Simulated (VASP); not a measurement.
# In: density of states

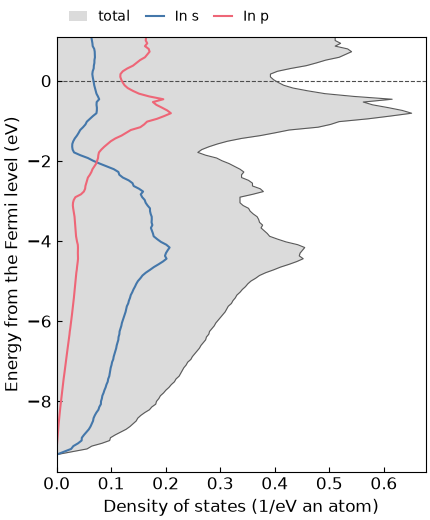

In (space group I4/mmm, No. 139); a = 3.304 Å and c = 4.943 Å. Computed with rev-vdW-DF2 in VASP (14 × 14 × 14 k-points). The cell was relaxed with rev-vdW-DF2. Zero is the Fermi level.

At the Fermi level there are 0.40 states per eV and atom. Free of electron–phonon enhancement, the electronic heat capacity that goes with it has γ = 0.95 mJ/(mol K²). From about −9.3 eV up to zero the filled states follow one another without a break and hold 3 electrons an atom; taken together they are mainly In s (about 35 %). Of the uppermost eV alone In s makes up only about 15 %. The run's other 10 electrons an atom lie deeper. Shares are parts of the total, and like the curves by orbital they count only what lies inside spheres round the atoms. No spin–orbit coupling is included, which for In changes the states noticeably.

Cost of the run (VASP, SCF and DOS, rev-vdW-DF2, In, 1 atom, k-mesh 14×14×14, cutoff 400 eV): 20 s of wall time on 2 MPI ranks of Intel Xeon 6975P-C (Granite Rapids), shared host.
